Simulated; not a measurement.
Geometry relaxation, with input and output: C₂H₈AlCl

C₂H₈AlCl, computed with RKS PBE0-D4/def2-TZVP.

The geometry is a transition state displaced along its imaginary mode. The reaction was set up to form Al1–Cl7 and C2–H6 and to break Al1–C2 and H6–Cl7 (atoms counted from 1 in the order of the input); sticks are drawn by distance alone. Figures and captions count atoms from 1; the log counts them from 0 in places.

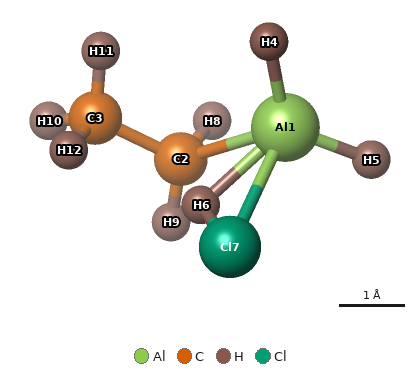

Fig. 1: The starting structure (ball-and-stick view, seen at a tilt; atoms are numbered from 1 in the order of the input). Sticks mark near contacts. Bond lengths as drawn: Al–C 2.10 Å, Al–Cl 2.41 Å, Al–H 1.54 to 1.79 Å, Cl–H 1.52 Å, C–C 1.53 Å and C–H 1.07 to 1.16 Å.

Input:
```yaml
crystal:
  periodic: [false, false, false]
  atoms:
    - {symbol: Al, position_ang: [-0.944272, 1.138690, 0.748767]}
    - {symbol: C, position_ang: [0.021484, 0.003625, -0.728734]}
    - {symbol: C, position_ang: [0.463250, -1.392548, -0.292081]}
    - {symbol: H, position_ang: [-1.523575, 0.231179, 1.936381]}
    - {symbol: H, position_ang: [-1.551032, 2.434853, 0.177573]}
    - {symbol: H, position_ang: [0.728633, 0.806706, 0.216860]}
    - {symbol: Cl, position_ang: [1.333381, 1.702323, 1.287474]}
    - {symbol: H, position_ang: [-0.975772, -0.062143, -1.320179]}
    - {symbol: H, position_ang: [0.708796, 0.420805, -1.452851]}
    - {symbol: H, position_ang: [0.677025, -2.034837, -1.170861]}
    - {symbol: H, position_ang: [-0.281331, -1.920114, 0.275754]}
    - {symbol: H, position_ang: [1.343514, -1.328340, 0.321999]}
basis:
  gaussian: {orbitals: def2-TZVP}
hamiltonian: {xc: pbe0, dispersion: d4}
relax: {f_tol: 0.005, max_steps: 200}
```

Launch command:
```bash
dft run in.yaml --threads 4 --pin off --events-out ev --progress --plain --max-ram 9574MiB
```

Output:
```
Functional definition: PBE0
  name "PBE0"
  cite "Adamo & Barone, J. Chem. Phys. 110, 6158 (1999) doi:10.1063/1.478522"
  cite "Perdew, Burke & Ernzerhof, Phys. Rev. Lett. 77, 3865 (1996) doi:10.1103/PhysRevLett.77.3865"
  parent pbe
  parameter a = 0.25
  parameter kappa = 0.804
  parameter beta = 0.06672455060314922
  exchange = (1 - a)*pbe_x(kappa = kappa, mu = beta*pi^2/3) + a*exact_x
  correlation = pbe_c(beta = beta)
1259 factors; their error is unknown
mean field evaluation 1: about -21307.8788 eV, gradient 5.5e1 eV
mean field evaluation 2: about -21303.2196 eV, gradient 6.7e1 eV
mean field evaluation 4: about -21315.0671 eV, gradient 3.4e0 eV
mean field evaluation 8: about -21315.0892 eV, gradient 2.8e-2 eV
mean field evaluation 16: about -21315.1267 eV, gradient 4.5e-5 eV
mean field -21315.12668702 eV, -783.3164578363 hartree, gradient 4.5e-5 eV, S^2 0.000000; 0 other end points of the search recorded, 0 dependent functions left out
the calculation of the forces begins
reference -21315.12672263 eV, -783.3164591449 hartree; 25, 25 occupied and 159, 159 virtual orbitals, 1259 factors
relax step   1: F+E_penalty+E_count = -21315.33484492 eV  Δ(F+E_penalty+E_count) = +0.000e0 eV  max|allowed force component| = 1.259e0 eV/Å  Δτ_max = 0.0000 Å  (26 SCF iters, accepted)
these checks for a lower state are left out or cut short: starts, cluster_reference, orbital_swaps, neighbouring_geometries, increment
1259 factors; their error is unknown
mean field -21315.36125411 eV, -783.3250780179 hartree, gradient 1.3e-5 eV, S^2 0.000000; 0 other end points of the search recorded, 0 dependent functions left out
[... from here on the field's lines of each further geometry are left out, up to the last ...]
relax step   2: F+E_penalty+E_count = -21315.56752239 eV  Δ(F+E_penalty+E_count) = -2.327e-1 eV  max|allowed force component| = 1.215e0 eV/Å  Δτ_max = 0.1485 Å  (30 SCF iters, accepted)
relax step   3: F+E_penalty+E_count = -21316.06445893 eV  Δ(F+E_penalty+E_count) = -4.969e-1 eV  max|allowed force component| = 2.106e0 eV/Å  Δτ_max = 0.1949 Å  (35 SCF iters, accepted)
relax step   4: F+E_penalty+E_count = -21316.68206470 eV  Δ(F+E_penalty+E_count) = -6.176e-1 eV  max|allowed force component| = 1.548e0 eV/Å  Δτ_max = 0.1973 Å  (33 SCF iters, accepted)
relax step   5: F+E_penalty+E_count = -21316.98717312 eV  Δ(F+E_penalty+E_count) = -3.051e-1 eV  max|allowed force component| = 1.614e0 eV/Å  Δτ_max = 0.1949 Å  (28 SCF iters, accepted)
relax step   6: F+E_penalty+E_count = -21317.16282314 eV  Δ(F+E_penalty+E_count) = -1.757e-1 eV  max|allowed force component| = 6.700e-1 eV/Å  Δτ_max = 0.1998 Å  (28 SCF iters, accepted)
relax step   7: F+E_penalty+E_count = -21317.15948599 eV  Δ(F+E_penalty+E_count) = +3.337e-3 eV  max|allowed force component| = 3.911e-1 eV/Å  Δτ_max = 0.1977 Å  (27 SCF iters, rejected (line search))
relax step   8: F+E_penalty+E_count = -21317.19269101 eV  Δ(F+E_penalty+E_count) = -2.987e-2 eV  max|allowed force component| = 1.982e-1 eV/Å  Δτ_max = 0.0982 Å  (28 SCF iters, accepted)
relax step   9: F+E_penalty+E_count = -21317.20807489 eV  Δ(F+E_penalty+E_count) = -1.538e-2 eV  max|allowed force component| = 6.554e-2 eV/Å  Δτ_max = 0.0999 Å  (27 SCF iters, accepted)
relax step  10: F+E_penalty+E_count = -21317.21165293 eV  Δ(F+E_penalty+E_count) = -3.578e-3 eV  max|allowed force component| = 3.365e-1 eV/Å  Δτ_max = 0.1463 Å  (27 SCF iters, accepted)
relax step  11: F+E_penalty+E_count = -21317.21810348 eV  Δ(F+E_penalty+E_count) = -6.451e-3 eV  max|allowed force component| = 7.206e-2 eV/Å  Δτ_max = 0.0228 Å  (29 SCF iters, accepted)
relax step  12: F+E_penalty+E_count = -21317.21988812 eV  Δ(F+E_penalty+E_count) = -1.785e-3 eV  max|allowed force component| = 4.028e-2 eV/Å  Δτ_max = 0.0362 Å  (28 SCF iters, accepted)
relax step  13: F+E_penalty+E_count = -21317.22084569 eV  Δ(F+E_penalty+E_count) = -9.576e-4 eV  max|allowed force component| = 2.976e-2 eV/Å  Δτ_max = 0.0607 Å  (28 SCF iters, accepted)
relax step  14: F+E_penalty+E_count = -21317.22104571 eV  Δ(F+E_penalty+E_count) = -2.000e-4 eV  max|allowed force component| = 1.444e-2 eV/Å  Δτ_max = 0.0178 Å  (29 SCF iters, accepted)
relax step  15: F+E_penalty+E_count = -21317.22109083 eV  Δ(F+E_penalty+E_count) = -4.513e-5 eV  max|allowed force component| = 5.451e-3 eV/Å  Δτ_max = 0.0055 Å  (30 SCF iters, accepted)
relax step  16: F+E_penalty+E_count = -21317.22110882 eV  Δ(F+E_penalty+E_count) = -1.798e-5 eV  max|allowed force component| = 4.117e-3 eV/Å  Δτ_max = 0.0042 Å  (30 SCF iters, accepted)
the calculation of the forces begins
reference -21317.03847148 eV, -783.3867146192 hartree; 25, 25 occupied and 159, 159 virtual orbitals, 1259 factors
relax step  17: F+E_penalty+E_count = -21317.22112556 eV  Δ(F+E_penalty+E_count) = -1.674e-5 eV  max|allowed force component| = 3.020e-3 eV/Å  Δτ_max = 0.0082 Å  (29 SCF iters, accepted)
```

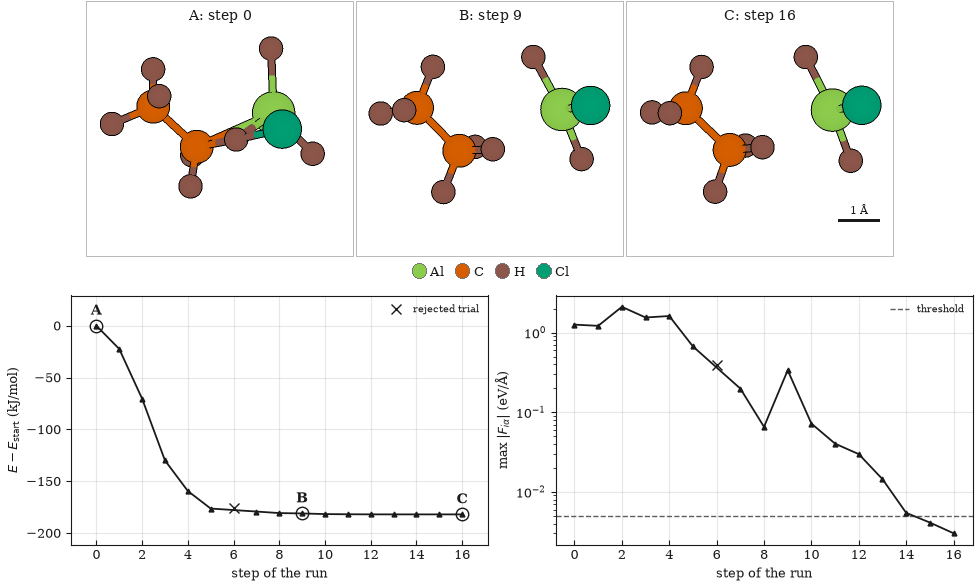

Fig. 2: Frames of the relaxation (ball-and-stick view, seen at a tilt) above the curves, on which the letters mark them (the first geometry is step 0 here and step 1 in the log).

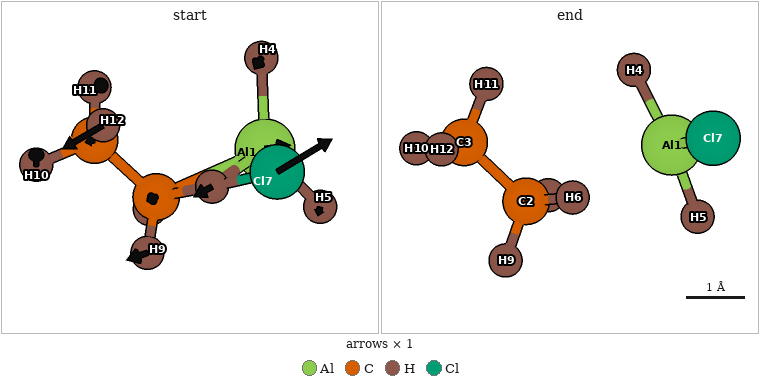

Fig. 3: Before (left) and after (right) the relaxation, at one scale (ball-and-stick view, seen at a tilt). The black arrows give the displacements, at true length. The energy falls by 182.0 kJ/mol in 16 geometry steps. The largest force component goes from 1.3 to 0.003 eV/Å. The line search rejected the trial step at point 6 (counted from 0) and went back. Cl7 moves most after the best rigid fit: 1.16 Å. Largest moves by element: Cl 1.16 Å, H 0.83 Å, Al 0.50 Å, C 0.28 Å. Among the contacts that change: H6–Cl7 1.521 → 2.786 Å, Al1–C2 2.099 → 2.742 Å, Al1–H6 1.787 → 2.257 Å, C2–H6 1.428 → 1.104 Å. New bonds form: C2–H6 (1.43 → 1.10 Å). Bonds break: Al1–C2 (2.10 → 2.74 Å), H6–Cl7 (1.52 → 2.79 Å). Among the angles that change: H6–C2–H8 142.6° → 111.5°, H6–C2–H9 84.9° → 104.5°, H5–Al1–Cl7 105.0° → 117.0°. (Atoms are counted from 1 in the order of the input.)

```
1259 factors; their error is unknown
mean field -21317.03843583 eV, -783.3867133092 hartree, gradient 1.4e-5 eV, S^2 0.000000; 1 other end points of the search recorded, 0 dependent functions left out
the calculation of the forces begins
reference -21317.03847148 eV, -783.3867146192 hartree; 25, 25 occupied and 159, 159 virtual orbitals, 1259 factors
Total energy: -21317.22116121 eV, -783.3934283429 hartree
Atom 0 at    -0.911926     1.507393     1.080007 Å, force     0.002141     0.001480     0.002023 eV/Å
Atom 1 at     0.266803    -0.090425    -0.811592 Å, force     0.001008     0.001823     0.000766 eV/Å
Atom 2 at     0.548086    -1.521973    -0.399149 Å, force    -0.002851     0.000136    -0.000404 eV/Å
Atom 3 at    -1.627495     0.219269     1.642717 Å, force    -0.000586    -0.000776     0.000121 eV/Å
Atom 4 at    -1.526467     2.484220     0.005826 Å, force     0.000395     0.000452    -0.000468 eV/Å
Atom 5 at     0.771987     0.614807    -0.129218 Å, force    -0.000725    -0.003020    -0.002029 eV/Å
Atom 6 at     0.767949     2.203617     2.159111 Å, force    -0.001906    -0.001124    -0.001852 eV/Å
Atom 7 at    -0.811706     0.105283    -0.866133 Å, force    -0.000553    -0.001509     0.000073 eV/Å
Atom 8 at     0.662562     0.154921    -1.799545 Å, force    -0.000223     0.001144     0.000681 eV/Å
Atom 9 at     0.103414    -2.224378    -1.106525 Å, force     0.001037     0.001133    -0.000816 eV/Å
Atom 10 at     0.135478    -1.736947     0.588326 Å, force    -0.000076     0.001153     0.001732 eV/Å
Atom 11 at     1.621416    -1.715589    -0.363721 Å, force     0.002339    -0.000891     0.000173 eV/Å
Dipole moment:    -0.044826    -0.353141    -0.407451 e Å
```

Trajectory as extended XYZ (Å, eV, eV/Å), 9 of the 17 frames kept, from step=1 to step=17:
```
12
Properties=species:S:1:pos:R:3:forces:R:3 step=1 energy=-21315.33485
Al   -0.9443    1.1387    0.7488    0.2648  -0.1642   0.6772
C     0.0215    0.0036   -0.7287   -1.1486  -0.6188  -0.1610
C     0.4632   -1.3925   -0.2921   -0.0343  -0.2038  -1.2587
H    -1.5236    0.2312    1.9364    0.0890   0.0998  -0.3344
H    -1.5510    2.4349    0.1776   -0.3051   0.3946  -0.2323
H     0.7286    0.8067    0.2169   -0.5038  -0.5664  -1.0663
Cl    1.3334    1.7023    1.2875    0.0563   0.4525   0.7370
H    -0.9758   -0.0621   -1.3202    1.2541   0.3154   0.9729
H     0.7088    0.4208   -1.4529    0.2009   0.1388  -0.4038
H     0.6770   -2.0348   -1.1709    0.0771   0.3053   0.4283
H    -0.2813   -1.9201    0.2758   -0.5115  -0.0819   0.3918
H     1.3435   -1.3283    0.3220    0.5612  -0.0712   0.2493
12
Properties=species:S:1:pos:R:3:forces:R:3 step=3 energy=-21316.06446
Al   -0.8735    1.2299    0.7949    0.4027   0.9039   0.8488
C     0.0808   -0.0205   -0.6957    2.1064   0.5647  -0.0746
C     0.4845   -1.4458   -0.3258    0.0125   0.0535   0.5812
H    -1.5508    0.2025    1.7822    0.0145  -0.0742  -0.0892
H    -1.6335    2.4560    0.0984    0.1988  -0.3094   0.0121
H     0.7178    0.7796    0.1092   -1.3246  -1.4480  -1.3826
Cl    1.2680    1.8333    1.5126   -0.7148   0.1650   0.1947
H    -0.9482    0.0335   -1.0709   -0.1934   0.2610   0.2472
H     0.6752    0.3603   -1.5491   -0.2894  -0.2440   0.1239
H     0.5886   -2.0831   -1.2033   -0.1235   0.0098  -0.0743
H    -0.2661   -1.8897    0.3491    0.3267   0.0698  -0.2076
H     1.4574   -1.4558    0.1984   -0.4159   0.0478  -0.1798
12
Properties=species:S:1:pos:R:3:forces:R:3 step=5 energy=-21316.98717
Al   -0.7768    1.3809    0.9566   -0.6938   0.4387   0.2250
C     0.1685   -0.0487   -0.7424   -0.3991  -0.9964  -1.6141
C     0.5034   -1.4815   -0.3478    0.0278   0.2147   0.3352
H    -1.5353    0.1807    1.6870    0.1919   0.1321  -0.0791
H    -1.6143    2.4355    0.0477    0.4060  -0.3354   0.2528
H     0.6328    0.6357   -0.0806    0.7926   0.8201   0.9931
Cl    1.0902    2.0204    1.7782   -0.1135   0.1392   0.1627
H    -0.9093    0.1200   -0.8970    0.1369  -0.0836  -0.0119
H     0.6520    0.2744   -1.6772   -0.2136  -0.2327   0.0579
H     0.5153   -2.1329   -1.2175   -0.1442  -0.1000  -0.0689
H    -0.2266   -1.8544    0.3829    0.2229  -0.0065  -0.1729
H     1.5001   -1.5299    0.1101   -0.2139   0.0097  -0.0800
12
Properties=species:S:1:pos:R:3:forces:R:3 step=7 energy=-21317.15949 accepted=F
Al   -0.8765    1.5278    1.1418    0.1330  -0.3911  -0.3003
C     0.1945   -0.0851   -0.8303   -0.0525  -0.2010  -0.3009
C     0.5250   -1.4929   -0.3674    0.0138  -0.0078   0.0624
H    -1.5148    0.1327    1.5935    0.0114   0.3719   0.1091
H    -1.4887    2.4726    0.0227   -0.0174   0.0315   0.2524
H     0.6374    0.6535   -0.1509    0.0367   0.1230   0.1296
Cl    0.9274    2.1331    2.0848   -0.2163   0.0416   0.0476
H    -0.8835    0.0675   -0.9605    0.0726   0.0101   0.0969
H     0.6463    0.1614   -1.7946    0.0392  -0.0484  -0.0038
H     0.3110   -2.2244   -1.1510    0.0049   0.0442   0.0358
H    -0.0615   -1.7685    0.5147    0.0660   0.0519  -0.0650
H     1.5835   -1.5776   -0.1026   -0.0915  -0.0258  -0.0638
12
Properties=species:S:1:pos:R:3:forces:R:3 step=9 energy=-21317.20807
Al   -0.8685    1.4815    1.0998    0.0247   0.0011   0.0496
C     0.2271   -0.0904   -0.8583    0.0027  -0.0655  -0.0323
C     0.5268   -1.4963   -0.3724   -0.0105  -0.0508  -0.0298
H    -1.5580    0.1902    1.6854   -0.0062  -0.0155  -0.0191
H    -1.5439    2.4848    0.0924   -0.0063   0.0176  -0.0322
H     0.6918    0.6529   -0.1908    0.0273   0.0640   0.0622
Cl    0.8811    2.1419    2.0919   -0.0210   0.0109   0.0039
H    -0.8482    0.0889   -0.9724   -0.0006  -0.0116  -0.0026
H     0.6776    0.1276   -1.8295   -0.0127  -0.0032  -0.0021
H     0.2941   -2.2325   -1.1467    0.0012   0.0417   0.0540
H    -0.0624   -1.7463    0.5129    0.0351   0.0307  -0.0108
H     1.5824   -1.6021   -0.1121   -0.0335  -0.0193  -0.0408
12
Properties=species:S:1:pos:R:3:forces:R:3 step=11 energy=-21317.21810
Al   -0.8904    1.4992    1.0939    0.0143  -0.0012   0.0351
C     0.2524   -0.0928   -0.8422    0.0328   0.0153   0.0260
C     0.5367   -1.5106   -0.3848    0.0028  -0.0669   0.0009
H    -1.5804    0.1899    1.6411    0.0002   0.0080  -0.0051
H    -1.5381    2.4935    0.0561    0.0093  -0.0038  -0.0104
H     0.7496    0.6367   -0.1780   -0.0124  -0.0111   0.0078
Cl    0.8015    2.1899    2.1615   -0.0273  -0.0153  -0.0313
H    -0.8243    0.1032   -0.9127   -0.0064  -0.0107  -0.0137
H     0.6640    0.1256   -1.8302   -0.0053   0.0030   0.0019
H     0.1755   -2.2359   -1.1203    0.0213   0.0599   0.0662
H     0.0439   -1.7263    0.5674    0.0428   0.0206  -0.0543
H     1.6099   -1.6722   -0.2518   -0.0721   0.0022  -0.0231
12
Properties=species:S:1:pos:R:3:forces:R:3 step=13 energy=-21317.22085
Al   -0.9083    1.4979    1.0826   -0.0291   0.0084  -0.0070
C     0.2694   -0.0883   -0.8225    0.0121   0.0162   0.0094
C     0.5434   -1.5159   -0.3923    0.0134  -0.0142   0.0067
H    -1.6163    0.2040    1.6409    0.0032  -0.0076  -0.0035
H    -1.5400    2.4847    0.0270    0.0077  -0.0077  -0.0054
H     0.7715    0.6243   -0.1446   -0.0046  -0.0137  -0.0149
Cl    0.7753    2.1925    2.1534    0.0216   0.0061   0.0122
H    -0.8079    0.1107   -0.8867   -0.0044   0.0005  -0.0012
H     0.6733    0.1451   -1.8103   -0.0022   0.0038   0.0070
H     0.1070   -2.2243   -1.0996    0.0039   0.0062   0.0152
H     0.1162   -1.7185    0.5921    0.0084  -0.0087  -0.0152
H     1.6165   -1.7121   -0.3397   -0.0298   0.0106  -0.0033
12
Properties=species:S:1:pos:R:3:forces:R:3 step=15 energy=-21317.22109
Al   -0.9116    1.5029    1.0811    0.0006   0.0004  -0.0032
C     0.2688   -0.0887   -0.8153   -0.0047  -0.0031  -0.0049
C     0.5455   -1.5191   -0.3959    0.0020   0.0027   0.0007
H    -1.6217    0.2092    1.6384    0.0000   0.0025   0.0016
H    -1.5304    2.4825    0.0118   -0.0008  -0.0006   0.0003
H     0.7741    0.6185   -0.1355    0.0020   0.0042   0.0055
Cl    0.7683    2.2006    2.1588   -0.0002  -0.0015   0.0012
H    -0.8091    0.1096   -0.8734    0.0014   0.0000   0.0017
H     0.6673    0.1518   -1.8034   -0.0004  -0.0019  -0.0001
H     0.0985   -2.2234   -1.0998   -0.0006  -0.0019  -0.0018
H     0.1324   -1.7275    0.5928   -0.0005  -0.0008  -0.0011
H     1.6182   -1.7161   -0.3596    0.0012   0.0000   0.0001
12
Properties=species:S:1:pos:R:3:forces:R:3 step=17 energy=-21317.22113
Al   -0.9119    1.5074    1.0800    0.0021   0.0015   0.0020
C     0.2668   -0.0904   -0.8116    0.0010   0.0018   0.0008
C     0.5481   -1.5220   -0.3991   -0.0029   0.0001  -0.0004
H    -1.6275    0.2193    1.6427   -0.0006  -0.0008   0.0001
H    -1.5265    2.4842    0.0058    0.0004   0.0005  -0.0005
H     0.7720    0.6148   -0.1292   -0.0007  -0.0030  -0.0020
Cl    0.7679    2.2036    2.1591   -0.0019  -0.0011  -0.0019
H    -0.8117    0.1053   -0.8661   -0.0006  -0.0015   0.0001
H     0.6626    0.1549   -1.7995   -0.0002   0.0011   0.0007
H     0.1034   -2.2244   -1.1065    0.0010   0.0011  -0.0008
H     0.1355   -1.7369    0.5883   -0.0001   0.0012   0.0017
H     1.6214   -1.7156   -0.3637    0.0023  -0.0009   0.0002
```

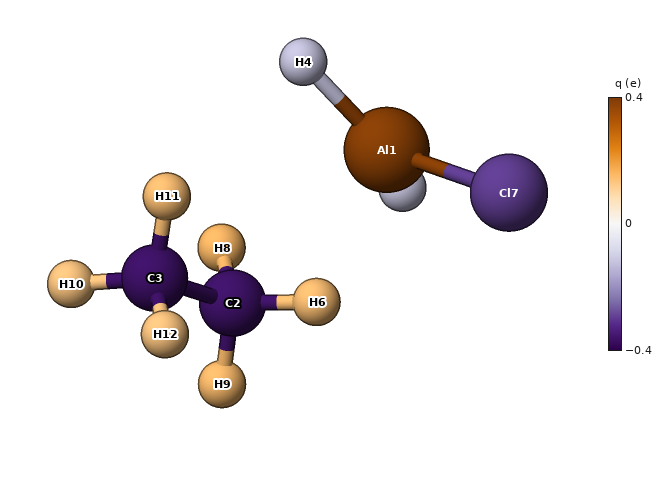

Fig. 4: Mulliken charges, as the colour of each atom (ball-and-stick view, seen at a tilt; atoms are numbered from 1 in the order of the input). By element: Al +0.38, C −0.36, H −0.11 to +0.16 and Cl −0.29 e.

Results in brief:

| quantity | value |
| --- | --- |
| outcome | converged |
| total energy | −21317.2212 eV |
| mean-field energy | −21317.0385 eV |
| dispersion energy | −0.1827 eV |
| SCF solution under orbital rotations | stable |
| largest force (length of the vector) at the end | 0.004 eV/Å |
| dipole moment | 2.60 D |
| hardware | 4 threads of Arm Neoverse V1, 23 GiB of memory available, shared host |
| wall time | 49 s (CPU time 3.1 min) |
| peak memory | 0.47 GiB |
